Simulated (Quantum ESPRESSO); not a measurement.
**Dielectric function and optical constants of CsBr**

Aim: the dielectric function of CsBr, and the optical constants that follow from it. The cell comes from an older database entry, whose edges can differ from later determinations, mostly by under a per cent.

Program: Quantum ESPRESSO 7.5. Level of theory: DFT, PBE, plane waves with norm-conserving potentials (PseudoDojo), scalar-relativistic, independent-particle optical response without local fields and without the non-local commutator. Results are calculated unless marked as measured.

The database entry behind the starting cell differs from later determinations by our own check (0.1 to 0.3 % short, probably kX units), so it need not match the best structure at ambient conditions.

## 1. The structure

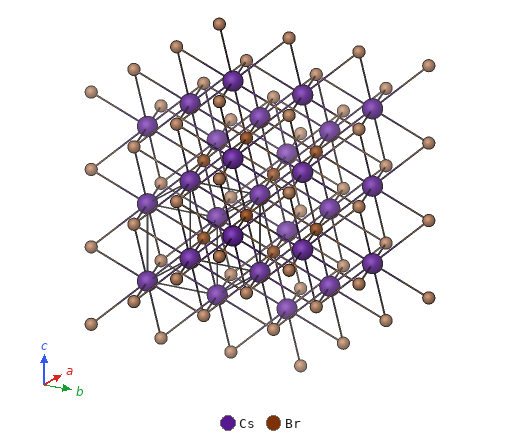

Start, viewed from a free direction; caesium purple, bromine brown. 2×2×2 cells are drawn. Some periodic images of atoms are drawn too.

As a file:

```cif
data_structure
_symmetry_space_group_name_H-M 'P 1'
_symmetry_Int_Tables_number 1
_cell_length_a 4.2860
_cell_length_b 4.2860
_cell_length_c 4.2860
_cell_angle_alpha 90.000
_cell_angle_beta 90.000
_cell_angle_gamma 90.000
_cell_volume 78.73
loop_
_atom_site_label
_atom_site_type_symbol
_atom_site_fract_x
_atom_site_fract_y
_atom_site_fract_z
_atom_site_occupancy
Cs1 Cs 0.00000 0.00000 0.00000 1
Br2 Br 0.50000 0.50000 0.50000 1
```

## 2. Ground state

First the ground state: is it a metal or has it a gap?

This step: DFT, PBE, plane waves with norm-conserving potentials (PseudoDojo), scalar-relativistic, ground state (Quantum ESPRESSO 7.5).

Contents of scf.in:

```
&control
  calculation = 'scf'
  prefix = 'x'
  outdir = './tmp'
  pseudo_dir = './'
  verbosity = 'high'
/
&system
  ibrav = 0
  nat = 2
  ntyp = 2
  ecutwfc = 70
  occupations = 'smearing'
  smearing = 'fd'
  degauss = 0.003675
  nbnd = 12
/
&electrons
  conv_thr = 1e-09
  electron_maxstep = 100
/
ATOMIC_SPECIES
  Cs 1.0 Cs.upf
  Br 1.0 Br.upf
CELL_PARAMETERS angstrom
  4.286000000000 0.000000000000 0.000000000000
  0.000000000000 4.286000000000 0.000000000000
  0.000000000000 0.000000000000 4.286000000000
ATOMIC_POSITIONS crystal
  Cs 0.000000000000 0.000000000000 0.000000000000
  Br 0.500000000000 0.500000000000 0.500000000000
K_POINTS automatic
  5 5 5 0 0 0
```

Run with:

```bash
> mpirun -n 4 pw.x -nk 4 -in scf.in
```

What it wrote:

```text
for quantum simulation of materials; please cite

     using ibrav=0 with symmetry is DISCOURAGED, use correct ibrav instead

     G-vector sticks info
     --------------------
     sticks:   dense  smooth     PW     G-vecs:    dense   smooth      PW
     Sum        1465    1465    421                42115    42115    6355

     Using Slab Decomposition

     bravais-lattice index     =            0
     lattice parameter (alat)  =       8.0994  a.u.
     unit-cell volume          =     531.3163 (a.u.)^3
     number of atoms/cell      =            2
     number of atomic types    =            2
     number of electrons       =        16.00
     number of Kohn-Sham states=           12
     kinetic-energy cutoff     =      70.0000  Ry
     charge density cutoff     =     280.0000  Ry
     scf convergence threshold =      1.0E-09
     mixing beta               =       0.7000
     number of iterations used =            8  plain     mixing
     Exchange-correlation= PBE
                           (   1   4   3   4   0   0   0)

     celldm(1)=   8.099366  celldm(2)=   0.000000  celldm(3)=   0.000000
     celldm(4)=   0.000000  celldm(5)=   0.000000  celldm(6)=   0.000000

     crystal axes: (cart. coord. in units of alat)
               a(1) = (   1.000000   0.000000   0.000000 )
               a(2) = (   0.000000   1.000000   0.000000 )
               a(3) = (   0.000000   0.000000   1.000000 )

     reciprocal axes: (cart. coord. in units 2 pi/alat)
               b(1) = (  1.000000  0.000000  0.000000 )
               b(2) = (  0.000000  1.000000  0.000000 )
               b(3) = (  0.000000  0.000000  1.000000 )

     ./Cs.upf
     Pseudo is Norm-conserving + core correction, Zval =  9.0
     Generated using ONCVPSP code by D. R. Hamann
     Using radial grid of 2414 points,  8 beta functions with:
                l(1) =   0
                l(2) =   0
                l(3) =   1
                l(4) =   1
                l(5) =   2
                l(6) =   2
                l(7) =   3
                l(8) =   3

     ./Br.upf
     Pseudo is Norm-conserving + core correction, Zval =  7.0
     Generated using ONCVPSP code by D. R. Hamann
     Using radial grid of 1098 points,  6 beta functions with:
                l(1) =   0
                l(2) =   0
                l(3) =   1
                l(4) =   1
                l(5) =   2
                l(6) =   2

     atomic species   valence    mass     pseudopotential
     Cs                9.00     1.00000     Cs( 1.00)
     Br                7.00     1.00000     Br( 1.00)

     48 Sym. Ops., with inversion, found

                                    s                        frac. trans.

     [... symmetry matrices left out ...]
   Cartesian axes

     site n.     atom                  positions (alat units)
         1        Cs     tau(   1) = (   0.0000000   0.0000000   0.0000000  )
         2        Br     tau(   2) = (   0.5000000   0.5000000   0.5000000  )

   Crystallographic axes

     site n.     atom                  positions (cryst. coord.)
         1        Cs     tau(   1) = (  0.0000000  0.0000000  0.0000000  )
         2        Br     tau(   2) = (  0.5000000  0.5000000  0.5000000  )

     number of k points=    10  Fermi-Dirac smearing, width (Ry)=  0.0037
                       cart. coord. in units 2pi/alat
        k(    1) = (   0.0000000   0.0000000   0.0000000), wk =   0.0160000
        k(    2) = (   0.0000000   0.0000000   0.2000000), wk =   0.0960000
        k(    3) = (   0.0000000   0.0000000   0.4000000), wk =   0.0960000
        k(    4) = (   0.0000000   0.2000000   0.2000000), wk =   0.1920000
        k(    5) = (   0.0000000   0.2000000   0.4000000), wk =   0.3840000
        k(    6) = (   0.0000000   0.4000000   0.4000000), wk =   0.1920000
        k(    7) = (   0.2000000   0.2000000   0.2000000), wk =   0.1280000
        k(    8) = (   0.2000000   0.2000000   0.4000000), wk =   0.3840000
        k(    9) = (   0.2000000   0.4000000   0.4000000), wk =   0.3840000
        k(   10) = (   0.4000000   0.4000000   0.4000000), wk =   0.1280000

                       cryst. coord.
        k(    1) = (   0.0000000   0.0000000   0.0000000), wk =   0.0160000
        k(    2) = (   0.0000000   0.0000000   0.2000000), wk =   0.0960000
        k(    3) = (   0.0000000   0.0000000   0.4000000), wk =   0.0960000
        k(    4) = (   0.0000000   0.2000000   0.2000000), wk =   0.1920000
        k(    5) = (   0.0000000   0.2000000   0.4000000), wk =   0.3840000
        k(    6) = (   0.0000000   0.4000000   0.4000000), wk =   0.1920000
        k(    7) = (   0.2000000   0.2000000   0.2000000), wk =   0.1280000
        k(    8) = (   0.2000000   0.2000000   0.4000000), wk =   0.3840000
        k(    9) = (   0.2000000   0.4000000   0.4000000), wk =   0.3840000
        k(   10) = (   0.4000000   0.4000000   0.4000000), wk =   0.1280000

     Dense  grid:    42115 G-vectors     FFT dimensions: (  45,  45,  45)

     Initial potential from superposition of free atoms

     starting charge      15.9618, renormalised to      16.0000
     Starting wfcs are    9 randomized atomic wfcs +    3 random wfcs

     Self-consistent Calculation

     iteration #  1     ecut=    70.00 Ry     beta= 0.70
     Davidson diagonalization with overlap

            58 MiB given to the printing process from OS
            29 MiB allocation reported by mallinfo(arena+hblkhd)
------------------
     ethr =  1.00E-02,  avg # of iterations =  6.0

     Threshold (ethr) on eigenvalues was too large:
     Diagonalizing with lowered threshold

     Davidson diagonalization with overlap

            64 MiB given to the printing process from OS
            30 MiB allocation reported by mallinfo(arena+hblkhd)
------------------
     ethr =  3.31E-04,  avg # of iterations =  3.0

     total energy              =     -78.46022858 Ry
     estimated scf accuracy    <       0.05187672 Ry

     iteration #  2     ecut=    70.00 Ry     beta= 0.70
     Davidson diagonalization with overlap

            73 MiB given to the printing process from OS
            43 MiB allocation reported by mallinfo(arena+hblkhd)
------------------
     ethr =  3.24E-04,  avg # of iterations =  3.2

     total energy              =     -78.47582286 Ry
     estimated scf accuracy    <       0.01301893 Ry

     iteration #  3     ecut=    70.00 Ry     beta= 0.70
     Davidson diagonalization with overlap

            75 MiB given to the printing process from OS
            44 MiB allocation reported by mallinfo(arena+hblkhd)
------------------
     ethr =  8.14E-05,  avg # of iterations =  2.8

     total energy              =     -78.47850378 Ry
     estimated scf accuracy    <       0.00023150 Ry

     iteration #  4     ecut=    70.00 Ry     beta= 0.70
     Davidson diagonalization with overlap

            76 MiB given to the printing process from OS
            46 MiB allocation reported by mallinfo(arena+hblkhd)
------------------
     ethr =  1.45E-06,  avg # of iterations = 11.3

     total energy              =     -78.47861120 Ry
     estimated scf accuracy    <       0.00000741 Ry

     iteration #  5     ecut=    70.00 Ry     beta= 0.70
     Davidson diagonalization with overlap

            78 MiB given to the printing process from OS
            47 MiB allocation reported by mallinfo(arena+hblkhd)
------------------
     ethr =  4.63E-08,  avg # of iterations =  4.4

     total energy              =     -78.47861763 Ry
     estimated scf accuracy    <       0.00000034 Ry

     iteration #  6     ecut=    70.00 Ry     beta= 0.70
     Davidson diagonalization with overlap

            79 MiB given to the printing process from OS
            48 MiB allocation reported by mallinfo(arena+hblkhd)
------------------
     ethr =  2.14E-09,  avg # of iterations =  5.1

     total energy              =     -78.47861805 Ry
     estimated scf accuracy    <       0.00000005 Ry

     iteration #  7     ecut=    70.00 Ry     beta= 0.70
     Davidson diagonalization with overlap

            80 MiB given to the printing process from OS
            49 MiB allocation reported by mallinfo(arena+hblkhd)
------------------
     ethr =  3.27E-10,  avg # of iterations =  2.8

     End of self-consistent calculation

          k = 0.0000 0.0000 0.0000 (  5257 PWs)   bands (ev):

   -16.6364  -9.2381  -3.2271  -3.2271  -3.2271   3.1296   3.1296   3.1296
     7.6571   8.0597   8.0597  12.2764

     occupation numbers
     1.0000   1.0000   1.0000   1.0000   1.0000   1.0000   1.0000   1.0000
     0.0000   0.0000   0.0000   0.0000

          k = 0.0000 0.0000 0.2000 (  5245 PWs)   bands (ev):

   -16.6180  -9.2432  -3.3705  -3.1909  -3.1909   2.5838   3.0601   3.0601
     8.3104   8.5573   8.9009  12.0682

     occupation numbers
     1.0000   1.0000   1.0000   1.0000   1.0000   1.0000   1.0000   1.0000
     0.0000   0.0000   0.0000   0.0000

          k = 0.0000 0.0000 0.4000 (  5234 PWs)   bands (ev):

   -16.5878  -9.2539  -3.5766  -3.1307  -3.1307   1.9089   2.9428   2.9428
     8.9120  10.1153  10.5643  11.5836

     occupation numbers
     1.0000   1.0000   1.0000   1.0000   1.0000   1.0000   1.0000   1.0000
     0.0000   0.0000   0.0000   0.0000

          k = 0.0000 0.2000 0.2000 (  5263 PWs)   bands (ev):

   -16.6005  -9.2330  -3.4429  -3.3013  -3.1593   2.4619   2.8779   3.0383
     8.7466   8.9896   9.4273  11.3960

     occupation numbers
     1.0000   1.0000   1.0000   1.0000   1.0000   1.0000   1.0000   1.0000
     0.0000   0.0000   0.0000   0.0000

     [... further k points left out ...]

     the Fermi energy is     5.2982 ev

!    total energy              =     -78.47861807 Ry
     estimated scf accuracy    <          6.7E-10 Ry
     smearing contrib. (-TS)   =       0.00000000 Ry
     internal energy E=F+TS    =     -78.47861807 Ry

     The total energy is F=E-TS. E is the sum of the following terms:
     one-electron contribution =      -5.04749678 Ry
     hartree contribution      =       8.82677489 Ry
     xc contribution           =     -24.24192374 Ry
     ewald contribution        =     -58.01597245 Ry

     convergence has been achieved in   7 iterations

     XML data file, charge density, pseudopotentials, collected wavefunctions

                                        0.00s GPU  (     148 calls)

=------------------------------------------------------------------------------=
   JOB DONE.
=------------------------------------------------------------------------------=
```

Elapsed: 4.3 s, on 4 MPI ranks of Arm Neoverse V1, shared host; peak memory 0.08 GiB; 17 s of CPU time.

Read-outs, printed or worked out from the files:

| Quantity | Value |
| --- | --- |
| total energy | -78.48 Ry |
| gap on the k-mesh | 4.527 eV |
| direct gap on the mesh | 4.527 eV |

There is a gap, 4.53 eV on this mesh (points off the mesh can give less), so no carriers' term is needed.

(Continued in part 2 of 3.)

[Machine, clock, banner and «Message from routine» lines are left out of the logs.]

[Logs are printed without paths, hosts, clocks, repeated set-up lines and the standing remarks that a program may print on its own settings, such as how far it seeks lower states.]

[Hosts, paths, dates, database ids (printed as entryN), source tags and the programs' standing remarks are cut or masked in the printed files.]
